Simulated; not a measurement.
# LaOF (P4/nmm): Zr_La, q = +1, part 2 of 2

Wanted: the geometry of Zr_La at charge +1 in LaOF (P4/nmm), and the states that it brings. We take a cell of 24 host atoms with 1 La taken out and 1 Zr put in.

Plane-wave PAW DFT, r2SCAN; relaxation and single points of a defect supercell at fixed charge in a uniform background.

So far: Set-up; Relaxation, r2SCAN.

### 2. Relaxation, r2SCAN (continued)

Level of this step: plane-wave PAW DFT, r2SCAN; relaxation of all atoms of a defect supercell at fixed charge in a uniform background; PAW set soft_1.

Step by step:

```
step  energy less that of the first step (eV)  largest force component (eV/Å)
   1                                   0.0000                          3.6870
   2                                  -2.2056                          0.6686
   3                                  -2.2883                          0.1746
   4                                  -2.2976                          0.0522
   5                                  -2.2994                          0.0596
   6                                  -2.2999                          0.0200
   7                                  -2.3000                          0.0059
   8                                  -2.3001                          0.0033
   9                                  -2.3001                          0.0031
  10                                  -2.3001                          0.0097
  11                                  -2.3003                          0.0151
  12                                  -2.3007                          0.0259
  13                                  -2.3022                          0.0487
  14                                  -2.3066                          0.0878
  15                                  -2.3176                          0.1405
  16                                  -2.3395                          0.2028
  17                                  -2.3716                          0.2466
  18                                  -2.4494                          0.2800
  19                                  -2.4424                          0.5568
  20                                  -2.4704                          0.0484
  21                                  -2.4711                          0.0022
```

Relaxation step 19 was tried and not accepted.

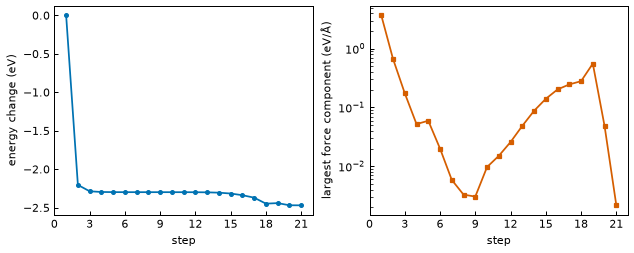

Energy and largest force along the relaxation.

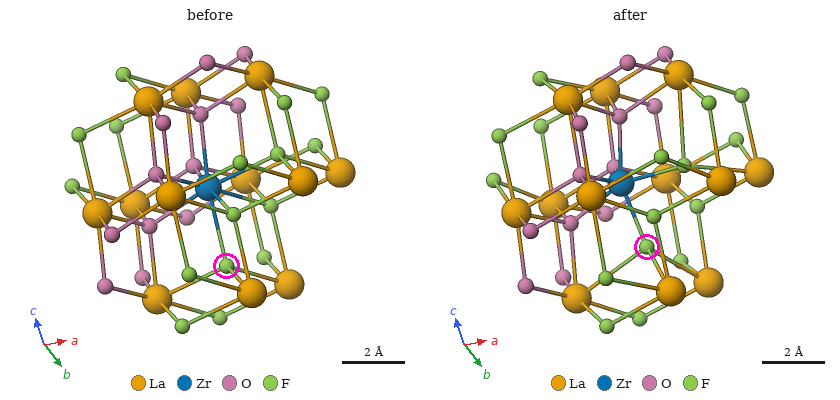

Before and after: the atoms that start within 5 Å of the centre. F18, which moves most, is ringed if it is among them.

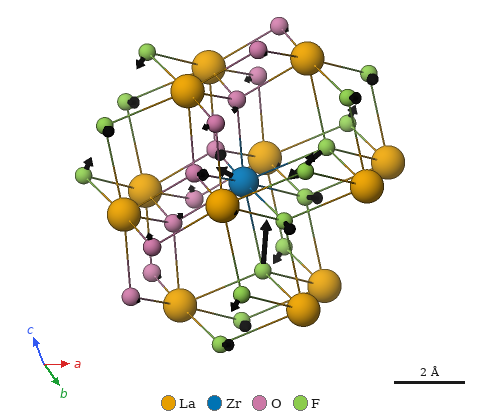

Displacements in the relaxation from the typed sites near the centre, exaggerated, the mean shift taken out; the longest in the cell stands for 0.60 Å.

The atoms that moved most (Å, from the sites as typed, ahead of the random displacement, the mean shift of all atoms taken out):

```
atom      dx      dy      dz  length
 F18   0.000   0.551  -0.229   0.597
 F20   0.001  -0.551  -0.229   0.597
 F23   0.332   0.000   0.152   0.366
 F24  -0.332   0.000   0.152   0.365
 F22   0.246   0.000   0.109   0.269
 F21  -0.246   0.000   0.109   0.269
 Zr2   0.000   0.000  -0.250   0.250
 O10  -0.202   0.000   0.124   0.237
```

The relaxed structure:

```xyz
24
Lattice="-4.0768 4.0768 5.8258 4.0768 -4.0768 5.8258 4.0768 4.0768 -5.8258" Properties=species:S:1:pos:R:3 pbc="T T T"
La    2.0381    4.0775   -1.6082
Zr    2.0379    0.0007    3.9255
La   -2.0388    4.0775    4.1459
La    2.0380    4.0773    4.1797
La    0.0149    2.0638    1.6502
La    4.0612    2.0638    1.6502
La    0.0149    6.0911    1.6503
La   -0.0156    2.0144    7.4761
O     0.2018    0.0006    3.0435
O     3.8742    0.0008    3.0438
O    -0.0003    4.0775    2.9633
O    -0.0004    0.0005    8.7889
O     2.0379    2.1141   -2.9714
O     2.0380   -1.9504    2.9463
O    -2.0388    1.9640    2.8543
O     2.0379    1.9518    2.9462
F     2.0384    1.8592   -0.0065
F     2.0380   -1.4864    5.6038
F    -2.0390    2.2190    5.8193
F     2.0386    1.4880    5.6037
F    -0.2464    0.0009    0.1164
F     4.3226    0.0004    0.1165
F     0.3320    4.0773    0.1597
F    -0.3320    0.0011    5.9850
```

The largest force component ends at 0.0022 eV/Å, within the tolerance of 0.02 eV/Å. The energy fell by 2.47 eV, counted from the randomly displaced start.

Neighbours of Zr2 at the end:

```
atom  distance (Å)
  O9         2.037
 O10         2.037
 O16         2.183
 O14         2.183
 F18         2.242
 F20         2.242
 F24         3.140
 F23         3.141
```

### 3. Levels and charges at this geometry

Defect states can disperse in a cell of this size, so the energy is taken again at a 2×2×2 shifted mesh, on the relaxed structure. This run also reports how far each state near the gap is spread.

The sampling is now a 2×2×2 shifted mesh.

Input file qp1.point/input.yaml:

```yaml
crystal:
  checkpoint: "../qp1.relax.run"
  host: checkpoint
total_charge: 1
basis:
  ecutwfc: 500
  xc_grid: 2
hamiltonian:
  xc: r2scan
  pseudopotentials: { kind: paw, paw: { folder: soft_1 } }
kpoints:
  mp_grid: { grid: [2, 2, 2], shift: [0.5, 0.5, 0.5] }
scf:
  occupations: { method: fermi_dirac, width: 0.01 }
  max_iter: 80
output:
  forces: true
  eigenvalues: true
  charged_corrections:
    epsilon: [3.78, 3.78, 3.33]
    static_epsilon: [17.96, 17.96, 12.95]
    defect_position: [0.357786, 0.607786, 0.25]
  eigenstates: { localisation: true }
  populations: true
  band_densities: [{ bands: [v1, v1] }, { bands: [c1, c1] }]
  write_density: true
  write_potential: true
  volumetric_format: npy
checkpoint:
  read: "../qp1.relax.run"
  write: "../qp1.point.run"
  compress: false
  write_wavefunctions: false
  write_every: 100000
```

Launch:

```console
> dft run input.yaml --threads 8 --pin off --max-ram 15073MiB --backend cpu --events-out ev --progress --plain --runs-dir out
```

Numbers of over 12 decimals in the logs are rounded to 6 here.

Output:

```text
[...]
crystal.checkpoint: the structure is that of <dir>, a `relax` run, at its step 21: its result, under r2scan at a charge of 1 e; 24 atoms read, 0 with a starting moment; crystal.structure_sha256 for this input is
La: projections on atomic orbitals take those of the free atom [Kr 4d10] 4f0 5s2 5p6 5d1 6s2, of charge +0.00 (hamiltonian.pseudopotentials.projection_atoms); the dataset's partial waves leave at most 1.9e-5 of an orbital's norm unspanned inside its sphere
[...]
Crystal: 24 atoms, lattice volume = 387.303 Å³
Basis set: ecut = 500 eV, 9825 PW (Γ), exchange–correlation on 120×120×120 points (8 copies of the dense FFT grid, shifted against one another)
Bands: 120, of which v1, the nominal top of the filled ones, is band 96 counted from 1 (95 counted from 0)
Symmetry: 1 space group operations
[...]
k-points: 4 of 8 (time reversal used)
[...]
Stability of the state it starts from, as read at its close in the unpolarized treatment: not read negative (Ritz values of 1 − χ₀K, real part plus size of imaginary part, from 1.0 to 1.7, by its mixing steps under no symmetry)
[...]
SCF iter   7: F=-59140.811019 eV  HF=-59140.811019 eV  |F-HF|=4.66e-10  |Δ(HF+E_count)|=   1.77e-7  Δρ=3.09e-6  dr2=3.07e-8  dr2_τ=2.22e-9  ethr=5.21e-11  ⟨swp⟩=16.5  Hψ=3901  notcnv=0
SCF 1 converged in 7 iterations: F = -59140.811019 eV  dr2 = 3.07e-8
[...]
SCF converged after 7 iterations
Free energy (F): -59140.811019 eV
[...]
Internal energy: -59140.811019 eV  (E = F + TS)
E sigma→0 (E₀):  -59140.811019 eV
Fermi energy:    9.824883 eV
[...]
--- Forces (eV/Å), atoms counted from 1 ---
  atom   1  La    -0.00040772     0.00048333    -0.03958850
  atom   2  Zr     0.00088360    -0.00001810    -0.25793965
  [... 5 atoms left out ...]
  atom   8  La    -0.00726165    -0.02440539    -0.06754638
  atom   9  O      0.04159858    -0.00013234     0.19512790
  atom  10  O     -0.04179604     0.00003168     0.19466380
  [... 3 atoms left out ...]
  atom  14  O      0.00002139     0.00907431     0.08132570
  [... 1 atom left out ...]
  atom  16  O      0.00062952    -0.00895526     0.08148358
  [... 1 atom left out ...]
  atom  18  F      0.00008115     0.02113490     0.04086761
  [... 1 atom left out ...]
  atom  20  F     -0.00026299    -0.02127136     0.04087889
  [... 2 atoms left out ...]
  atom  23  F      0.02090465     0.00017716    -0.03149211
  atom  24  F     -0.02115113    -0.00082721    -0.03117890
  max |Σ_I F_I| component: 6.10e-3 eV/Å
[...]
F Makov-Payne    = n/a  (the rows are of the electrons' constant alone; dft place-levels tells what screens the charge)
[...]
--- Band table (eV) ---
[...]
[... further k-points left out ...]
--- Löwdin populations: 24 sites ---
  site symbol       q [e]
     0     La      9.8279
     1     Zr     10.2951
  [... 5 atoms left out ...]
     7     La      9.8452
     8      O      6.6172
     9      O      6.6172
  [... 3 atoms left out ...]
    13      O      6.5989
  [... 1 atom left out ...]
    15      O      6.5989
  [... 1 atom left out ...]
    17      F      7.5213
  [... 1 atom left out ...]
    19      F      7.5213
  [... 2 atoms left out ...]
    22      F      7.4482
    23      F      7.4483
  spilling = 0.002219 (of n_electrons = 192.000000)
--- Band densities, each state counted as filled ---
  window                                       electrons  max residual (eV)  cut levels
  bands: [v1, v1]                               2.000000             3.1e-9           0
  bands: [c1, c1]                               2.000000             3.2e-4           0
```

It took 8.9 s on 8 threads of AMD EPYC 7B13 (Zen 3), shared host; peak memory 1.7 GiB; 64 s of CPU time.

In the SCF lines HF is the Harris–Foulkes energy and dr2 the Hartree energy of the density residual, in eV; the loop may stop once dr2 is under the threshold and the program's other checks hold. Hψ counts applications of the Hamiltonian.

Under r2SCAN at a 2×2×2 shifted mesh the largest force component on this structure is 0.26 eV/Å, so it isn't at rest in these settings.

From eigenstates.tsv, first k-point; energies on the run's zero. The participation number counts the atoms that a state is spread over, of 24; bands count from 0.

```
spin  band  energy (eV)  occupation  participation  largest share on  share
both    90        6.517        2.00            9.9               O11   0.16
both    91        6.518        2.00            9.3               O12   0.17
both    92        7.156        2.00            9.9               O14   0.13
both    93        7.236        2.00            9.8               O14   0.13
both    94        7.303        2.00            8.5               O14   0.17
both    95        7.367        2.00            9.8               O14   0.14
both    96       12.549        0.00            9.3               Zr2   0.27
both    97       12.669        0.00           11.8               Zr2   0.21
both    98       12.689        0.00           16.0               La3   0.11
both    99       12.725        0.00           14.7               La3   0.12
both   100       12.824        0.00           13.6               Zr2   0.14
```

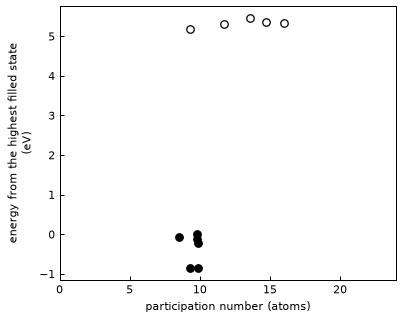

States next to the filling edge at the first k-point: energy against spread. Filled marks are occupied, open marks empty.

Under r2SCAN at the first k-point of a 2×2×2 shifted mesh, the highest filled state is spread over 10 of 24 atoms, and the lowest empty one, 5.18 eV above it, is spread over 9 of 24 atoms.

Löwdin populations of the atoms near the centre, and their excess over far atoms of the same element, which can also hold differences between inequivalent host sites (the log counts sites from 0):

```
atom  distance from the centre (Å)  electrons  excess
 Zr2                          0.24     10.295       -
 F18                          2.07      7.521   0.061
 F20                          2.07      7.521   0.061
 O10                          2.15      6.617   0.076
  O9                          2.15      6.617   0.076
 O14                          2.30      6.599   0.058
 O16                          2.30      6.599   0.058
 F24                          2.99      7.448  -0.012
```

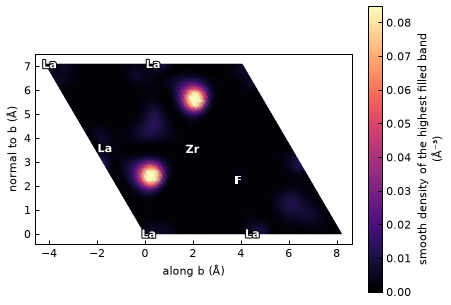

Smooth density of the highest filled band in the bc plane at fractional x = 0.358, through the centre, with atoms of La and Zr and F within 0.45 Å of it.

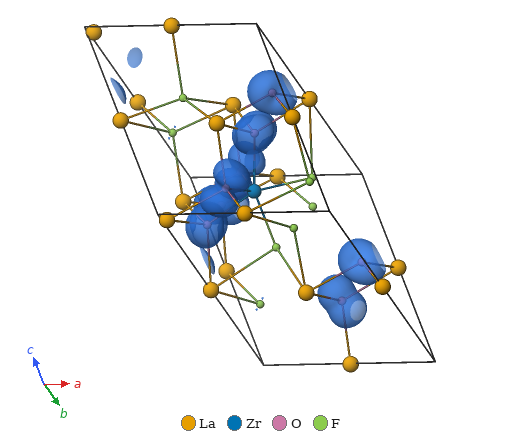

Surface of smooth density of the highest filled band = 0.018 Å⁻³, which holds about 70 % of the integral of its size. Bonds to atoms that aren't drawn are left out.

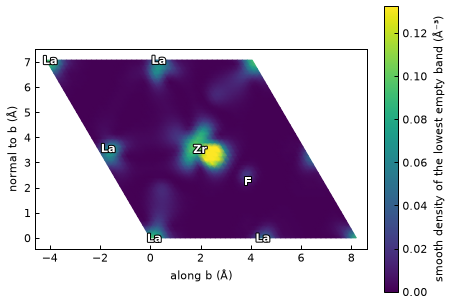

Smooth density of the lowest empty band in the bc plane at fractional x = 0.358, through the centre, with atoms of La and Zr and F within 0.45 Å of it.

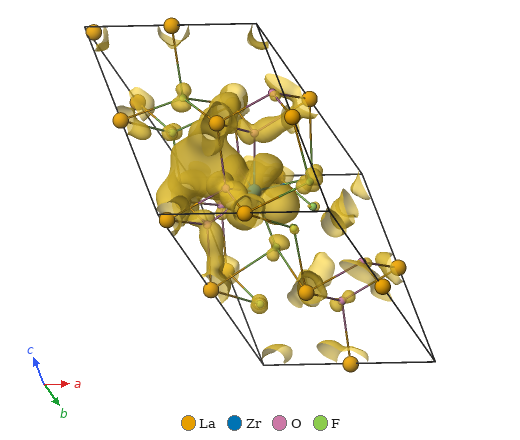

Surface of smooth density of the lowest empty band = 0.0096 Å⁻³, which holds about 70 % of the integral of its size. Bonds to atoms that aren't drawn are left out.

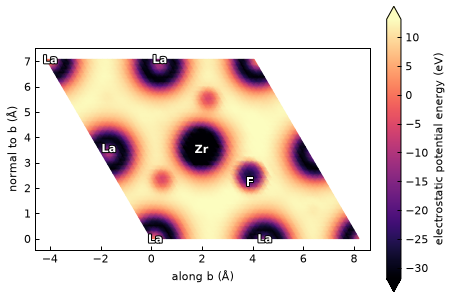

Electrostatic potential energy in the bc plane at fractional x = 0.358, through the centre, with atoms of La and Zr and F within 0.45 Å of it. With pseudopotentials it is smooth inside the atoms' cores, unlike the true potential.

### 4. A series in cutoff

Input file qp1.s0/input.yaml:

```yaml
crystal:
  checkpoint: "../qp1.relax.run"
  host: checkpoint
total_charge: 1
basis:
  ecutwfc: 300
  xc_grid: 2
hamiltonian:
  xc: r2scan
  pseudopotentials: { kind: paw, paw: { folder: soft_1 } }
kpoints:
  mp_grid: { grid: [2, 2, 2], shift: [0.5, 0.5, 0.5] }
scf:
  occupations: { method: fermi_dirac, width: 0.01 }
  max_iter: 80
output:
  forces: true
  eigenvalues: true
  charged_corrections:
    epsilon: [3.78, 3.78, 3.33]
    static_epsilon: [17.96, 17.96, 12.95]
    defect_position: [0.357786, 0.607786, 0.25]
checkpoint:
  write: "../qp1.s0.run"
  compress: false
  write_wavefunctions: false
  write_every: 100000
```

Single points on the same structure, on AMD EPYC 7B13 (Zen 3), shared host:

```
setting  threads  energy less the last (eV)  largest force (eV/Å)  SCF cycles   time  peak memory (GiB)
    300        8                     5.9449                 0.280          14  7.5 s                1.1
    380        8                     0.3439                 0.258          14  9.5 s                1.3
    460        8                     0.1209                 0.259          14   12 s                1.6
    600        8                     0.0313                 0.255          14   17 s                2.2
    700        8                     0.0075                 0.254          14   20 s                2.5
    800        8                     0.0000                 0.254          14   25 s                3.0
```

From the caveats of place-levels on the r2SCAN run of this state at a 2×2×2 shifted mesh, each cut to its opening words:

- charge +1: it parts from the run at its places by a charge that spreads by about 1.5 Å along one vector (1 Å or more is wide), by its potential at epsilon [3.78, 3.78, [...]
- charge +1: its alignment with the host at atomic sites is doubtful: the cell is too small to show whether the defect's potential has decayed: take a larger one
- charge +1: its sublattices stand up to 0.1320 Å off the host's, which by the two runs' forces adds about -0.01 eV to its energy against the host's, and moves the band [...]

### 5. Results

| Item | Value |
| --- | --- |
| charge | +1 |
| total moment | none, the run has no spin polarisation |
| energy gained in the first finished relaxation of this state as set up | 2.47 eV, from the randomly displaced start |
| largest displacement from the ideal sites | 0.60 Å |
| neighbours of Zr2 | O 2.04, O 2.04, O 2.18, O 2.18, F 2.24, F 2.24 Å |
| move of Zr2 off its site | 0.25 Å |
| highest filled state at the first k-point | spread over 10 of 24 atoms |
| lowest empty state at the first k-point | 5.18 eV above it, spread over 9 of 24 atoms |

**Reading.** At charge +1 the cell relaxes by 2.47 eV from its start (a figure that depends in part on that start) in its first finished relaxation; after the last one (r2SCAN) atoms stand up to 0.60 Å from the ideal sites; at the first k-point the highest filled state is spread over 10 of 24 atoms and the lowest empty one lies 5.18 eV above it. place-levels (r2SCAN) holds charge +1 at 0 μB, and puts (+1/0) at 4.27 eV above the valence top, with a gap of 5.06 eV. The energy fell by 2.471 eV from the randomly displaced start; against the sites as typed, F18 ends farthest off, by 0.60 Å, once the mean shift is taken out. Against a neutral run at the same places, place-levels reads the difference in charge as wide (1.53 Å where it is widest against the cell, wide from 1.00 Å); the carrier so read can be that of either run. Limits: the images are only 8.2 Å apart; r2SCAN makes the gap too small and tends to spread out bound carriers; spin–orbit coupling, which can matter with heavy atoms, is left out; force components of up to 0.26 eV/Å remain in a run at the final settings.

[Logs are printed without paths, hosts, clocks, repeated set-up lines and the standing remarks that a program may print on its own settings, such as how far it seeks lower states.]

[Hosts, paths, dates, database ids (printed as entryN), source tags and the programs' standing remarks are cut or masked in the printed files.]

[A defect's name tells the site on which it was built; relaxed atoms can leave that site.]

[For some hosts the program warned that the k-mesh of the response run may be too coarse for force constants and the static dielectric constant; such warnings are not shown here.]
